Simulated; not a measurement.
**Run report: Nb₅Sb₄, single-point calculation**

The run: single-point calculation of Nb₅Sb₄ (C2/m, 9 atoms in the cell). Method and program: DFT PBE, scalar-relativistic, plane waves, PAW, no spin polarisation.

The structure derives from a Materials Project entry. Figures and captions count atoms from 1; the log counts them from 0 in places.

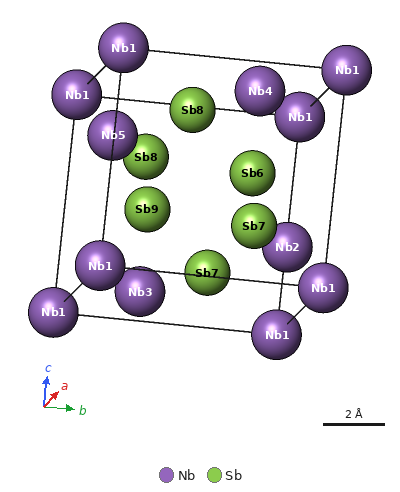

*The input geometry (spheres-only view of the cell of the calculation, seen at an oblique angle; atoms are numbered from 1 in the order of the input). An atom can appear more than once, as a periodic image.*

## Results in brief

| quantity | value |
| --- | --- |
| outcome | converged |
| space group (tolerance 0.01 Å) | C2/m (12) |
| electrons treated | 125 |
| free energy | −48702.1246 eV |
| Fermi energy | 14.709 eV |
| gap on the k-point mesh | none (metallic) |
| largest force (length of the vector) | 0.131 eV/Å |
| hardware | 2 threads of Arm Neoverse N1, 98 GiB of memory available, shared host |
| wall time | 5.7 min (CPU time 11 min) |
| peak memory | 2.9 GiB |

## Input
```yaml
crystal:
  lattice:
    - [0.0, 3.5845199836, 0.0]
    - [0.0192367218, 1.7922599918, 7.3630563033]
    - [7.3633777102, 1.7922599918, 0.0]
  atoms:
    - { symbol: Nb, position: [0.0, 0.0, 0.0] }
    - { symbol: Nb, position: [0.37351081, 0.93751063, 0.31546775] }
    - { symbol: Nb, position: [0.31093684, 0.31673243, 0.06139389] }
    - { symbol: Nb, position: [0.68906316, 0.68326757, 0.93860611] }
    - { symbol: Nb, position: [0.62648919, 0.06248937, 0.68453225] }
    - { symbol: Sb, position: [0.29094979, 0.76318559, 0.65491483] }
    - { symbol: Sb, position: [0.05406581, 0.65410552, 0.23776286] }
    - { symbol: Sb, position: [0.94593419, 0.34589448, 0.76223714] }
    - { symbol: Sb, position: [0.70905021, 0.23681441, 0.34508517] }
basis:
  ecutwfc: 420
  fft_grid_basis: typed
kpoints:
  mp_grid: { grid: [10, 10, 10] }
hamiltonian:
  xc: pbe
  pseudopotentials: { kind: paw }
scf:
  occupations: { method: gaussian, width: 0.05 }
  n_extra_bands: 9
output:
  forces: true
  stress: false
  eigenvalues: true
  bader: false
  write_density: false
  volumetric_format: npy
  band_densities:
    - { e_range: [-0.25, 0.25] }
    - { e_range: [-1.2, 0.0] }
    - { e_range: [0.0, 1.2] }
    - { e_range: [-5.44, -3.62] }
    - { e_range: [-3.62, -1.81] }
    - { e_range: [-11.38, -8.76] }
  dos:
    e_range: [-30, 8]
    de: 0.02
    method: { smearing: { sigma: 0.03, scheme: gaussian } }
    projected: { site_lists: { Nb: [Nb], Sb: [Sb] } }
checkpoint:
  read: start.run
  write: ck
  compress: false
  write_wavefunctions: false
  write_every: 100000
```

Launched with:
```bash
dft run input.yaml --threads 2 --pin off --max-ram 4096MiB --backend cpu --events-out ev --progress --plain --runs-dir out
```

## Output
```
scf.n_extra_bands = 9 over 63 filled bands (N_el = 125.0): the run solves 72 bands
Engine: dft, aarch64-unknown-linux-gnu
Pseudopotentials: kind: paw
Pseudopotential: Nb, paw, valence charge 13, recommended cutoff 420 eV (normal), Nb.paw
Pseudopotential: Sb, paw, valence charge 15, recommended cutoff 420 eV (normal), Sb.paw
Functional definition: PBE
  parameter kappa = 0.804
  parameter beta = 0.06672455060314922
  exchange = pbe_x(kappa = kappa, mu = beta*pi^2/3)
  correlation = pbe_c(beta = beta)
Crystal: 9 atoms, lattice volume = 194.342 Å³
Basis set: ecut = 420 eV, 3797 PW (Γ), exchange–correlation on 48×108×108 points (8 copies of the dense FFT grid, shifted against one another)
Bands: 72, of which v1, the nominal top of the filled ones, is band 63 counted from 1 (62 counted from 0)
Symmetry: 4 space group operations
Space group: C2/m (ITA 12), of the structure as read, at distance tolerance 5.8e-5 Å
k-points: 282 of 1000
Non-local potential: Nb, projectors of the file, l = 0: 3, l = 1: 2, l = 2: 2, l = 3: 1
Non-local potential: Sb, projectors of the file, l = 0: 2, l = 1: 2, l = 2: 2, l = 3: 2
PAW form: soft (Blöchl's): semilocal exchange-correlation on the pseudo side does not see the compensation charge
PAW one-centre angular grid: Nb, 590 points (default); XC on 64 Gauss nodes
PAW one-centre angular grid: Sb, 590 points (default); XC on 64 Gauss nodes
Initial density: read from a saved state, or passed on in memory by an earlier SCF of this step, an earlier step, the calling program or the single point that the run made first
Stability of the state it starts from, as read at its close in the unpolarized treatment: not read negative (Ritz values of 1 − χ₀K, real part plus size of imaginary part, from 1.2 to 1.6, by its mixing steps under the symmetry group of the SCF that read it)
Initial wavefunctions: pseudopotential atomic-orbital guess
Functional: x = pbe(κ = 0.804, μ = 0.2195149727645171), c = pbe(β = 0.06672455060314922)
iter 1 solved again at ethr=7.07e-8 eV; its pass at ethr=3.10e-3 eV (dr2=8.83e-5 eV) is discarded
SCF iter   1: F=—  HF=-48702.124571 eV  |F-HF|=—  |Δ(HF+E_count)|=         —  Δρ=5.99e-6  dr2=8.47e-8  ethr=7.07e-8  ⟨swp⟩=4.0  Hψ=132780  notcnv=0
preconditioner: auto → Kerker (q_TF=auto, 2.535 Å⁻¹)  [metal: Δε(μ)=0.003 eV  Ē_g=5.167 eV  σ=0.050 eV  W_gap=0.03  n_scr=56 (ndim 8)  ℏωp=17.9 eV  f_vac=0.004  D(μ)=4.21/eV (n_scr^D=28)]
SCF iter   2: F=-48702.124571 eV  HF=-48702.124571 eV  |F-HF|=2.28e-9  |Δ(HF+E_count)|=   1.87e-8  Δρ=4.04e-6  dr2=4.03e-8  ethr=6.77e-11  ⟨swp⟩=8.1  Hψ=76761  notcnv=0
SCF 1 converged in 2 iterations: F = -48702.124571 eV  dr2 = 4.03e-8
  greatest PAW one-centre occupation: 0.998 electrons in one spin orbital (limit 2), on the Nb atom at site 0 (counted from 0), in its partial waves of l = 0
NSCF: frozen V_eff on 265 k-points
SCF converged after 2 iterations
Free energy (F): -48702.124571 eV
Harris-Foulkes:  -48702.124571 eV  (|F-HF|=2.28e-9)
Internal energy: -48702.119304 eV  (E = F + TS)
E sigma→0 (E₀):  -48702.121937 eV
Entropy (-TS):   -0.005267 eV (-0.585 meV/atom)
Fermi energy:    14.708753 eV
--- Per-component energies (eV) ---
  E_band       = -948.935454
  E_kinetic    = 2801.361077
  E_local      = -9931.125145  (includes V_loc(G=0)·N_el)
  E_nonlocal   = 2054.698123
  E_hartree    = 4053.048346
  E_xc         = -1432.619689
  E_vxc        = -1451.949535  (∫ρ·V_xc dr)
  E_paw        = -33676.065562  (= ΣΔE_a)
  E_vpaw       = -2528.014009  (= ΣTr[D̂ρ^β])
  E_aug_tail   = 0.000030  (compensation charges beyond the density's cutoff)
  E_ewald      = -12571.416483
  E_smearing   = -0.005267  (= −TS)
  E_closure    = -0.000000  (closes the sum)
  Σ components = -48702.124571   (vs F -48702.124571, Δ=0.00e0)
--- Forces (eV/Å), atoms counted from 1 ---
  atom   1  Nb     0.00000000    -0.00000000     0.00000000
  atom   2  Nb    -0.08038701    -0.00000000     0.08044246
  atom   3  Nb    -0.05761053     0.00000000    -0.09672763
  atom   4  Nb     0.05761053    -0.00000000     0.09672763
  atom   5  Nb     0.08038701     0.00000000    -0.08044246
  atom   6  Sb    -0.04931832     0.00000000    -0.10630982
  atom   7  Sb     0.11786654     0.00000000    -0.05802647
  atom   8  Sb    -0.11786654     0.00000000     0.05802647
  atom   9  Sb     0.04931832    -0.00000000     0.10630982
  max |Σ_I F_I| component: 6.31e-30 eV/Å
--- Band table (eV; the first three rows and the last of 282) ---
  k-point 0: bands = ["-40.2053", "-40.1710", "-40.1660", "-40.1635", "-39.9497", "-16.4676", "-16.4642", "-16.4415", "-16.3420", "-16.3177", "-16.3042", "-16.2990", "-16.2949", "-16.2696", "-16.2690", "-16.2116", "-16.2047", "-15.8620", "-15.8585", "-15.8048", "-13.9742", "-13.9741", "-13.9714", "-13.9698", "-13.9689", "-13.9686", "-13.9678", "-13.9552", "-13.9320", "-13.9282", "-13.9243", "-13.9232", "-13.9130", "-13.9127", "-13.9088", "-13.9059", "-13.9059", "-13.9051", "-13.8969", "-13.8895", "3.3539", "4.8506", "4.8590", "5.6873", "9.2857", "9.5349", "10.1481", "10.1640", "11.6406", "12.4972", "12.6078", "12.9003", "12.9129", "13.0841", "13.1360", "13.1423", "13.4401", "13.6908", "13.7146", "13.7203", "14.2346", "14.2574", "14.7882", "15.2045", "15.7265", "16.0455", "16.1700", "16.7072", "16.9535", "17.0038", "17.0664", "17.0893"]
  k-point 1: bands = ["-40.2049", "-40.1720", "-40.1655", "-40.1635", "-39.9497", "-16.4743", "-16.4639", "-16.4382", "-16.3427", "-16.3203", "-16.3068", "-16.2968", "-16.2937", "-16.2690", "-16.2660", "-16.2122", "-16.1980", "-15.8622", "-15.8618", "-15.8051", "-13.9742", "-13.9741", "-13.9715", "-13.9696", "-13.9689", "-13.9685", "-13.9673", "-13.9550", "-13.9321", "-13.9284", "-13.9244", "-13.9225", "-13.9135", "-13.9131", "-13.9088", "-13.9073", "-13.9055", "-13.9042", "-13.8971", "-13.8897", "3.3798", "4.7940", "4.8754", "5.6714", "9.3064", "9.5651", "10.1253", "10.2429", "11.6376", "12.4512", "12.6144", "12.8357", "12.9645", "13.1051", "13.1243", "13.1636", "13.3357", "13.5042", "13.7610", "13.9645", "14.1890", "14.2745", "14.8473", "15.2303", "15.6932", "15.9906", "16.1561", "16.5624", "16.8465", "16.8701", "17.1074", "17.1928"]
  k-point 2: bands = ["-40.2037", "-40.1742", "-40.1646", "-40.1634", "-39.9496", "-16.4872", "-16.4627", "-16.4349", "-16.3436", "-16.3261", "-16.3087", "-16.2967", "-16.2904", "-16.2691", "-16.2576", "-16.2141", "-16.1804", "-15.8717", "-15.8619", "-15.8058", "-13.9745", "-13.9736", "-13.9718", "-13.9694", "-13.9688", "-13.9685", "-13.9655", "-13.9544", "-13.9321", "-13.9287", "-13.9251", "-13.9202", "-13.9154", "-13.9137", "-13.9089", "-13.9083", "-13.9062", "-13.9028", "-13.8977", "-13.8901", "3.4562", "4.6426", "4.9230", "5.6216", "9.3242", "9.7099", "10.0680", "10.4366", "11.6291", "12.3416", "12.6372", "12.7000", "12.9818", "13.0754", "13.0837", "13.2234", "13.2481", "13.4156", "13.8351", "14.0809", "14.2047", "14.3568", "14.9648", "15.3001", "15.6025", "15.8434", "16.1160", "16.2402", "16.6741", "16.7831", "17.0836", "17.1729"]
  k-point 281: bands = ["-40.1732", "-40.1662", "-40.1643", "-40.1575", "-39.9623", "-16.5236", "-16.5145", "-16.4816", "-16.4299", "-16.3979", "-16.3862", "-16.3632", "-16.3553", "-16.2990", "-16.1841", "-16.1813", "-16.1361", "-15.9528", "-15.9455", "-15.7584", "-13.9741", "-13.9725", "-13.9717", "-13.9663", "-13.9492", "-13.9427", "-13.9425", "-13.9414", "-13.9342", "-13.9207", "-13.9191", "-13.9161", "-13.9101", "-13.9064", "-13.9036", "-13.8976", "-13.8947", "-13.8920", "-13.8914", "-13.8908", "5.4356", "5.6551", "5.6874", "5.8544", "9.3464", "9.9218", "9.9433", "10.8303", "11.0917", "11.6374", "11.7826", "12.0248", "12.0821", "12.2238", "12.3697", "12.5975", "13.0779", "13.1228", "13.4016", "13.6916", "13.9428", "14.0378", "14.1350", "15.6035", "15.6886", "16.3267", "16.5618", "16.7071", "16.9287", "16.9304", "17.0505", "17.1122"]
--- Band densities, each state counted as filled ---
  window                                       electrons  max residual (eV)  cut levels
  e_range: [-0.25, 0.25]                        1.944000             4.5e-4           0
  e_range: [-1.2, 0]                            8.356000             3.1e-6           0
  e_range: [0, 1.2]                             6.312000             2.3e-4           0
  e_range: [-5.44, -3.62]                       8.278000             2.4e-6           0
  e_range: [-3.62, -1.81]                      13.592000             2.4e-6           0
  e_range: [-11.38, -8.76]                      8.000000             2.4e-6           0
```

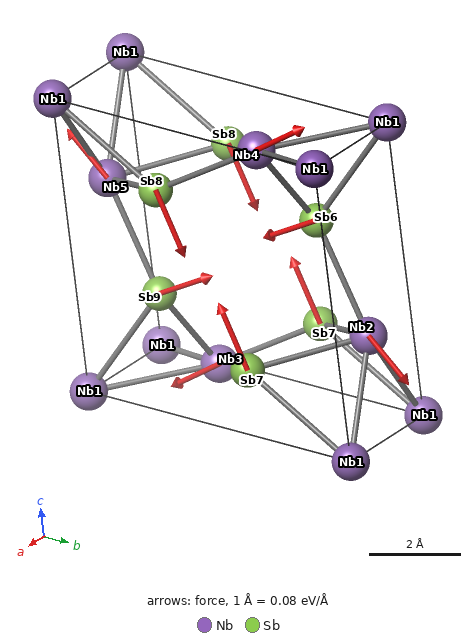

*Forces on the atoms as red arrows (ball-and-stick view of the cell of the calculation, seen slightly off an axis; atoms are numbered from 1 in the order of the input).*

The largest act on Sb7, Sb8 (0.13 eV/Å); Sb6, Sb9 (0.12 eV/Å); Nb2, Nb3, Nb4, Nb5 (0.11 eV/Å). The geometry is not a stationary point of this energy.
